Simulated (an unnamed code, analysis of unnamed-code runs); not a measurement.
# monolayer ZrS2 with S_Zr, part 2 of 3

We look for the structure, spin, formation energy and gap states of neutral S_Zr in monolayer ZrS2. Model: a cell of 27 host atoms with 1 Zr taken out and 1 S put in.

unnamed code; plane-wave PAW DFT, PBEsol and LDA; supercells relaxed in a periodic cell with vacuum, the primitive cell and the final single points with the Coulomb interaction cut along the normal.

So far, gap on the k-mesh (eV): step 4 (band edges against the vacuum level) 1.03.

## Step 5: Relaxing the neutral defect

Level of this step: plane-wave PAW DFT, PBEsol, fully periodic cell with vacuum; relaxation of a defect in a monolayer at fixed charge, a uniform background where charged (unnamed code).

Atoms start from random displacements, so no symmetry is imposed. The relaxation runs in a plain periodic cell, 17 Å high against 33 Å with the cut-off, with 14 Å between the perfect sheet and its image; that is cheaper, but a defect with a dipole feels the field of its images there.

q0.relax/input.yaml reads:

```yaml
crystal:
  lattice:
    - [10.89796538, -8.5e-07, 0.0]
    - [-5.44898195, 9.4379153, 0.0]
    - [0.0, 0.0, 17.0]
  atoms:
    - { symbol: Zr, position: [0.0, 0.33333333, 0.5] }
    - { symbol: S, position: [0.11111111, 0.22222222, 0.41483708] }
    - { symbol: S, position: [0.22222222, 0.11111111, 0.58516292] }
    - { symbol: Zr, position: [0.0, 0.66666667, 0.5] }
    - { symbol: S, position: [0.11111111, 0.55555556, 0.41483708] }
    - { symbol: S, position: [0.22222222, 0.44444444, 0.58516292] }
    - { symbol: Zr, position: [0.0, 1.0, 0.5] }
    - { symbol: S, position: [0.11111111, 0.88888889, 0.41483708] }
    - { symbol: S, position: [0.22222222, 0.77777778, 0.58516292] }
    - { symbol: Zr, position: [0.33333333, 0.33333333, 0.5] }
    - { symbol: S, position: [0.44444444, 0.22222222, 0.41483708] }
    - { symbol: S, position: [0.55555556, 0.11111111, 0.58516292] }
    - { symbol: Zr, position: [0.33333333, 0.66666667, 0.5] }
    - { symbol: S, position: [0.44444444, 0.55555556, 0.41483708] }
    - { symbol: S, position: [0.55555556, 0.44444444, 0.58516292] }
    - { symbol: Zr, position: [0.33333333, 1.0, 0.5] }
    - { symbol: S, position: [0.44444444, 0.88888889, 0.41483708] }
    - { symbol: S, position: [0.55555556, 0.77777778, 0.58516292] }
    - { symbol: Zr, position: [0.66666667, 0.33333333, 0.5] }
    - { symbol: S, position: [0.77777778, 0.22222222, 0.41483708] }
    - { symbol: S, position: [0.88888889, 0.11111111, 0.58516292] }
    - { symbol: S, position: [0.66666667, 0.66666667, 0.5] }
    - { symbol: S, position: [0.77777778, 0.55555556, 0.41483708] }
    - { symbol: S, position: [0.88888889, 0.44444444, 0.58516292] }
    - { symbol: Zr, position: [0.66666667, 1.0, 0.5] }
    - { symbol: S, position: [0.77777778, 0.88888889, 0.41483708] }
    - { symbol: S, position: [0.88888889, 0.77777778, 0.58516292] }
basis:
  ecutwfc: 420
  xc_grid: 2
hamiltonian:
  xc: pbesol
kpoints:
  mp_grid: { grid: [2, 2, 1] }
scf:
  occupations: { method: fixed }
  max_iter: 100
output:
  forces: true
relax:
  f_tol: 0.03
  max_steps: 80
  random_displacement: { amplitude: 0.05, seed: 4557 }
```

Run with:

```
> dft run input.yaml --threads 4 --pin off --max-ram 9420MiB --backend cpu --events-out ev --progress --plain --runs-dir out
```

Numbers of over 12 decimals in the logs are rounded to 6 here.

Output:

```text
[...]
Crystal: 27 atoms, lattice volume = 1748.519 Å³
Basis set: ecut = 420 eV, 34269 PW (Γ), exchange–correlation on 150×150×240 points (8 copies of the dense FFT grid, shifted against one another)
Bands: 132, of which v1, the nominal top of the filled ones, is band 105 counted from 1 (104 counted from 0)
Symmetry: 1 space group operations
k-points: 4
[...]
SCF iter   1: F=—  HF=-49877.237179 eV  |F-HF|=—  |Δ(HF+E_count)|=         —  Δρ=2.86e-3  dr2=2.72e-1  ethr=1.77e-3  ⟨swp⟩=5.8  Hψ=1943  notcnv=0  defer=89
[...]
SCF iter   7: F=-49877.185829 eV  HF=-49877.185827 eV  |F-HF|=1.15e-6  |Δ(HF+E_count)|=   2.92e-6  Δρ=1.42e-5  dr2=7.84e-6  ethr=1.07e-8  ⟨swp⟩=5.0  Hψ=1701  notcnv=0
SCF 1 converged in 7 iterations: F = -49877.185829 eV  dr2 = 7.84e-6
[...]
relax step   1: F+E_penalty+E_count = -49877.18582865 eV  Δ(F+E_penalty+E_count) = +0.000e0 eV  max|allowed force component| = 9.969e-1 eV/Å  Δτ_max = 0.0000 Å  (7 SCF iters, dr2 threshold 2.25e-5 eV, accepted)
[...]
relax step   2: F+E_penalty+E_count = -49877.76811582 eV  Δ(F+E_penalty+E_count) = -5.823e-1 eV  max|allowed force component| = 5.626e-1 eV/Å  Δτ_max = 0.1939 Å  (7 SCF iters, dr2 threshold 6.21e-5 eV, accepted)
relax step   3: F+E_penalty+E_count = -49877.95806140 eV  Δ(F+E_penalty+E_count) = -1.899e-1 eV  max|allowed force component| = 2.574e-1 eV/Å  Δτ_max = 0.0800 Å  (7 SCF iters, dr2 threshold 1.98e-5 eV, accepted)
relax step   4: F+E_penalty+E_count = -49877.97344265 eV  Δ(F+E_penalty+E_count) = -1.538e-2 eV  max|allowed force component| = 2.387e-2 eV/Å  Δτ_max = 0.0461 Å  (6 SCF iters, dr2 threshold 1.39e-5 eV, accepted)
[...]
relax step   5: F+E_penalty+E_count = -49877.97344494 eV  Δ(F+E_penalty+E_count) = -2.291e-6 eV  max|allowed force component| = 2.373e-2 eV/Å  Δτ_max = 0.0000 Å  (5 SCF iters, accepted)
SCF converged after 5 iterations
Free energy (F): -49877.973445 eV
[...]
Internal energy: -49877.973445 eV  (E = F + TS)
E sigma→0 (E₀):  -49877.973445 eV
Fermi energy:    -1.950482 eV
[...]
--- Forces (eV/Å), atoms counted from 1 ---
  atom   1  Zr     0.00289496     0.00344737     0.01072872
  atom   2  S      0.00032582     0.00288525     0.00607264
  atom   3  S      0.00834750    -0.00318222    -0.01110435
  atom   4  Zr     0.01900223     0.00185457    -0.00410366
  atom   5  S     -0.00042303     0.00141787     0.00814797
  atom   6  S     -0.00210935     0.00586214     0.00067451
  atom   7  Zr     0.01919541     0.00769003     0.00311988
  atom   8  S     -0.01321603    -0.00117362     0.00370700
  atom   9  S     -0.00286321     0.00904876    -0.00070036
  atom  10  Zr     0.00592126    -0.01849570     0.00070006
  atom  11  S     -0.00387782     0.01144607     0.00528703
  atom  12  S     -0.00734576     0.00061161    -0.00907408
  atom  13  Zr    -0.00690738    -0.01491597    -0.00736503
  atom  14  S     -0.01035233     0.00434979     0.01881464
  atom  15  S     -0.00273068     0.00536322    -0.00271187
  atom  16  Zr     0.00134604     0.00209469     0.00057701
  atom  17  S      0.01103008    -0.00606859    -0.00368249
  atom  18  S      0.00407073    -0.00267238    -0.00569620
  atom  19  Zr     0.00202693    -0.02372991     0.00072186
  atom  20  S     -0.00112135    -0.00123505     0.00299243
  atom  21  S      0.00087921    -0.00733966     0.00120310
  atom  22  S      0.00263054    -0.00179326     0.00373483
  atom  23  S     -0.01000842     0.00158895    -0.00627332
  atom  24  S     -0.00713877     0.00430143    -0.00637276
  atom  25  Zr    -0.00510623     0.00802428    -0.00119302
  atom  26  S     -0.00912717     0.00080063     0.01416496
  atom  27  S      0.00464787     0.00981112    -0.02238184
  max |Σ_I F_I| component: 1.23e-5 eV/Å
--- Relaxed structure (5 steps of the walk, 5 accepted, 0 SCFs on fresh bases) ---
  F+E_penalty+E_count = -49877.97344494 eV   max|allowed force component| = 2.373e-2 eV/Å
  atoms:
    - { symbol: Zr, position: [-0.000527, 0.333452, 0.498049] }
    - { symbol: S, position: [0.111043, 0.221036, 0.413298] }
    - { symbol: S, position: [0.220632, 0.112679, 0.586318] }
    - { symbol: Zr, position: [-0.001239, 0.666570, 0.500359] }
    - { symbol: S, position: [0.111071, 0.557451, 0.413524] }
    - { symbol: S, position: [0.219768, 0.443392, 0.583694] }
    - { symbol: Zr, position: [-0.001478, 0.999439, 0.499833] }
    - { symbol: S, position: [0.112800, 0.889755, 0.416256] }
    - { symbol: S, position: [0.221035, 0.775495, 0.586484] }
    - { symbol: Zr, position: [0.332700, 0.333722, 0.499231] }
    - { symbol: S, position: [0.442853, 0.219641, 0.415892] }
    - { symbol: S, position: [0.557433, 0.112105, 0.586348] }
    - { symbol: Zr, position: [0.332946, 0.666798, 0.499462] }
    - { symbol: S, position: [0.460057, 0.563622, 0.420274] }
    - { symbol: S, position: [0.562878, 0.460945, 0.579160] }
    - { symbol: Zr, position: [0.332687, 1.000243, 0.502389] }
    - { symbol: S, position: [0.442487, 0.890281, 0.415839] }
    - { symbol: S, position: [0.563078, 0.769562, 0.579097] }
    - { symbol: Zr, position: [0.666422, 0.333961, 0.499811] }
    - { symbol: S, position: [0.775551, 0.221671, 0.413358] }
    - { symbol: S, position: [0.889174, 0.113265, 0.583889] }
    - { symbol: S, position: [0.665531, 0.666352, 0.500631] }
    - { symbol: S, position: [0.769800, 0.563345, 0.420819] }
    - { symbol: S, position: [0.889355, 0.443005, 0.584278] }
    - { symbol: Zr, position: [0.666331, 0.999844, 0.499348] }
    - { symbol: S, position: [0.769625, 0.873359, 0.420377] }
    - { symbol: S, position: [0.871664, 0.769574, 0.579726] }
```

It took 63 s on 4 threads of Arm Neoverse V1, shared host; peak memory 4.4 GiB.

In the next tables energies count from the displaced start, and moves from the positions in the input.

Step by step:

```
step  energy less that of the first step (eV)  largest force component (eV/Å)
   1                                   0.0000                          0.9969
   2                                  -0.5823                          0.5626
   3                                  -0.7722                          0.2574
   4                                  -0.7876                          0.0239
   5                                  -0.7876                          0.0237
```

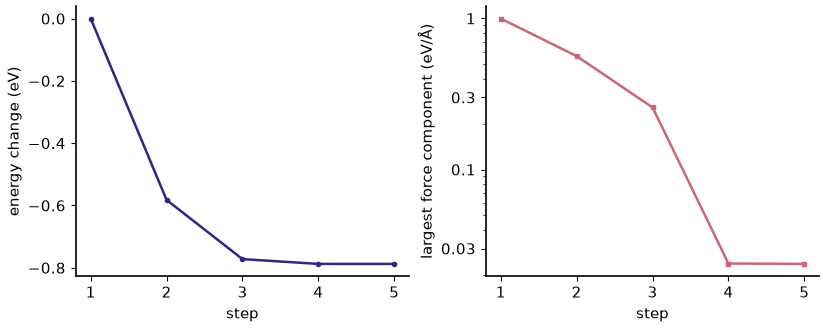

Energy and largest force along the relaxation.

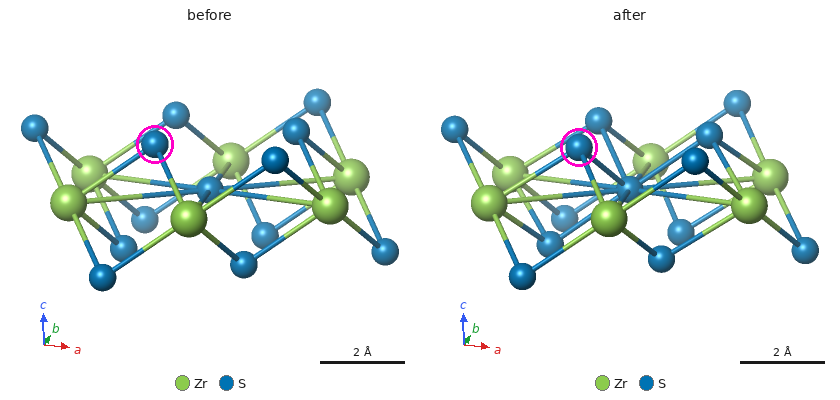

Before and after: the atoms that start within 5 Å of the centre. S15, which moves most, is ringed if it is among them.

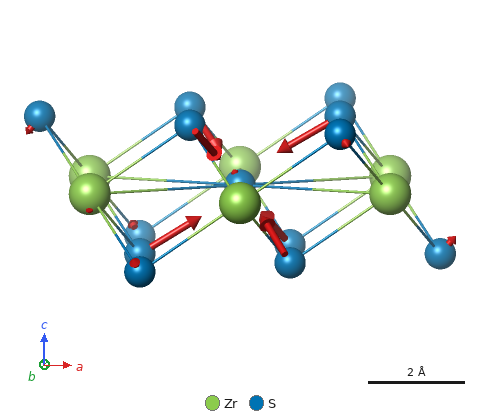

Displacements in the relaxation from the typed sites near the centre, exaggerated, the mean shift taken out; the longest in the cell stands for 0.19 Å.

The atoms that moved most (Å, from the sites as typed, ahead of the random displacement, the mean shift of all atoms taken out):

```
atom      dx      dy      dz  length
 S15  -0.003   0.156  -0.101   0.185
 S18   0.133  -0.078  -0.102   0.185
 S27  -0.136  -0.078  -0.091   0.181
 S14   0.133   0.076   0.094   0.180
 S23  -0.123   0.073   0.103   0.176
 S26   0.002  -0.147   0.096   0.175
Zr16  -0.002   0.002   0.042   0.042
  S8   0.020   0.008   0.026   0.034
```

The relaxed structure:

```xyz
27
Lattice="10.8980 0.0000 0.0000 -5.4490 9.4379 0.0000 0.0000 0.0000 17.0000" Properties=species:S:1:pos:R:3
Zr   -1.8227    3.1471    8.4668
S     0.0057    2.0861    7.0261
S     1.7905    1.0635    9.9674
Zr   -3.6456    6.2910    8.5061
S    -1.8271    5.2612    7.0299
S    -0.0210    4.1847    9.9228
Zr   -5.4620    9.4326    8.4972
S    -3.6190    8.3974    7.0763
S    -1.8168    7.3191    9.9702
Zr    1.8073    3.1496    8.4869
S     3.6294    2.0730    7.0702
S     5.4640    1.0580    9.9679
Zr   -0.0049    6.2932    8.4909
S     1.9425    5.3194    7.1447
S     3.6225    4.3504    9.8457
Zr   -1.8247    9.4402    8.5406
S    -0.0289    8.4024    7.0693
S     1.9431    7.2631    9.8447
Zr    5.4429    3.1519    8.4968
S     7.2440    2.0921    7.0271
S     9.0730    1.0690    9.9261
S     3.6220    6.2890    8.5107
S     5.3196    5.3168    7.1539
S     7.2782    4.1810    9.9327
Zr    1.8135    9.4364    8.4889
S     3.6284    8.2427    7.1464
S     5.3060    7.2632    9.8553
```

The atoms nearest to the centre after the run:

| atom | distance (Å) |
| --- | --- |
| S22 | 0.015 |
| S27 | 2.362 |
| S15 | 2.362 |
| S18 | 2.368 |
| S23 | 2.368 |
| S26 | 2.374 |
| S14 | 2.375 |
| Zr4 | 3.620 |
| Zr7 | 3.622 |
| Zr19 | 3.624 |
| Zr25 | 3.633 |
| Zr10 | 3.634 |
| Zr13 | 3.638 |

With the common shift of the atoms taken out, the largest displacement is 0.19 Å, and the sheet with its defect is 0.05 Å thicker than the perfect one.

## Step 6: Energies and states on the vacuum scale

Single points with the cut-off give energies without the images along the normal, and levels against the vacuum; the images in the plane remain.

The cell differs from the one that the last finished run ended in (c 17.000 → 33.000 Å).

q0.point.pbesol/input.yaml reads:

```yaml
crystal:
  lattice:
    - [10.89796538, -8.5e-07, 0.0]
    - [-5.44898195, 9.4379153, 0.0]
    - [0.0, 0.0, 33.0]
  atoms:
    - { symbol: Zr, position: [-0.00052674, 0.33345216, 0.49899482] }
    - { symbol: S, position: [0.11104283, 0.22103581, 0.45533526] }
[... 12 atom lines left out ...]
    - { symbol: S, position: [0.562878, 0.46094466, 0.54077959] }
[... 2 atom lines left out ...]
    - { symbol: S, position: [0.56307804, 0.76956244, 0.54074699] }
[... 3 atom lines left out ...]
    - { symbol: S, position: [0.66553147, 0.66635152, 0.50032485] }
    - { symbol: S, position: [0.76979952, 0.56334465, 0.45920958] }
[... 2 atom lines left out ...]
    - { symbol: S, position: [0.76962459, 0.87335874, 0.45898218] }
    - { symbol: S, position: [0.87166421, 0.76957375, 0.54107104] }
  periodic: [true, true, false]
basis:
  ecutwfc: 420
  xc_grid: 2
hamiltonian:
  xc: pbesol
kpoints:
  mp_grid: { grid: [2, 2, 1] }
scf:
  occupations: { method: fixed }
  max_iter: 100
output:
  forces: true
  eigenvalues: true
  eigenstates: { localisation: true }
  populations: true
  dos: { e_range: [-4, 4], de: 0.05, method: smearing }
checkpoint:
  write: "../q0.point.pbesol.run"
  compress: false
  write_wavefunctions: false
  write_every: 100000
```

Output:

```text
[...]
Crystal: 27 atoms, lattice volume = 3394.184 Å³
Basis set: ecut = 420 eV, 66399 PW (Γ), exchange–correlation on 150×150×450 points (8 copies of the dense FFT grid, shifted against one another)
Bands: 132, of which v1, the nominal top of the filled ones, is band 105 counted from 1 (104 counted from 0)
Symmetry: 1 space group operations
[...]
k-points: 4
[...]
SCF iter   1: F=—  HF=-49878.016469 eV  |F-HF|=—  |Δ(HF+E_count)|=         —  Δρ=2.11e-3  dr2=2.51e-1  ethr=1.77e-3  ⟨swp⟩=7.0  Hψ=2698  notcnv=0  defer=97
[...]
SCF iter  11: F=-49877.973406 eV  HF=-49877.973406 eV  |F-HF|=2.76e-8  |Δ(HF+E_count)|=   1.32e-7  Δρ=5.59e-7  dr2=4.49e-8  ethr=4.76e-11  ⟨swp⟩=5.0  Hψ=1781  notcnv=0
SCF 1 converged in 11 iterations: F = -49877.973406 eV  dr2 = 4.49e-8
[...]
SCF converged after 11 iterations
Free energy (F): -49877.973406 eV
[...]
Internal energy: -49877.973406 eV  (E = F + TS)
E sigma→0 (E₀):  -49877.973406 eV
Fermi energy:    -6.486583 eV
[...]
--- Forces (eV/Å), atoms counted from 1 ---
  atom   1  Zr     0.00288182     0.00346297     0.01066472
  atom   2  S      0.00028916     0.00284716     0.00611485
  [... 1 atom left out ...]
  atom   4  Zr     0.01900276     0.00185470    -0.00416276
  [... 2 atoms left out ...]
  atom   7  Zr     0.01921510     0.00768416     0.00305331
  [... 6 atoms left out ...]
  atom  14  S     -0.01035475     0.00439563     0.01883187
  atom  15  S     -0.00273622     0.00538875    -0.00266615
  [... 2 atoms left out ...]
  atom  18  S      0.00401878    -0.00261397    -0.00565965
  atom  19  Zr     0.00200773    -0.02374119     0.00066263
  [... 2 atoms left out ...]
  atom  22  S      0.00267593    -0.00193365     0.00363665
  atom  23  S     -0.01002511     0.00163338    -0.00624973
  [... 2 atoms left out ...]
  atom  26  S     -0.00912841     0.00085758     0.01419954
  atom  27  S      0.00466878     0.00986533    -0.02234955
  max |Σ_I F_I| component: 4.70e-5 eV/Å
--- Band table (eV) ---
[...]
[... further k-points left out ...]
--- Löwdin populations: 27 sites ---
  site symbol       q [e]
     0     Zr     11.2497
     1      S      6.3259
  [... 1 atom left out ...]
     3     Zr     11.2400
  [... 2 atoms left out ...]
     6     Zr     11.2397
  [... 6 atoms left out ...]
    13      S      6.2575
    14      S      6.2533
  [... 2 atoms left out ...]
    17      S      6.2535
    18     Zr     11.2396
  [... 2 atoms left out ...]
    21      S      5.3639
    22      S      6.2574
  [... 2 atoms left out ...]
    25      S      6.2590
    26      S      6.2562
  spilling = 0.006576 (of n_electrons = 210.000000)
```

It took 73 s on 4 threads; peak memory 7.8 GiB.

With the cut-off the largest force on the relaxed structure is 0.025 eV/Å, so the structure stays at rest.

(Continued in part 3 of 3.)

[Logs are printed without paths, hosts, clocks, repeated set-up lines and the standing remarks that a program may print on its own settings, such as how far it seeks lower states.]

[Hosts, paths, dates, database ids (printed as entryN), source tags and the programs' standing remarks are cut or masked in the printed files.]

[Maps of the electrostatic potential energy from the unnamed code leave out the sawtooth potential of an applied field or a dipole correction, so their vacuum need not be flat.]
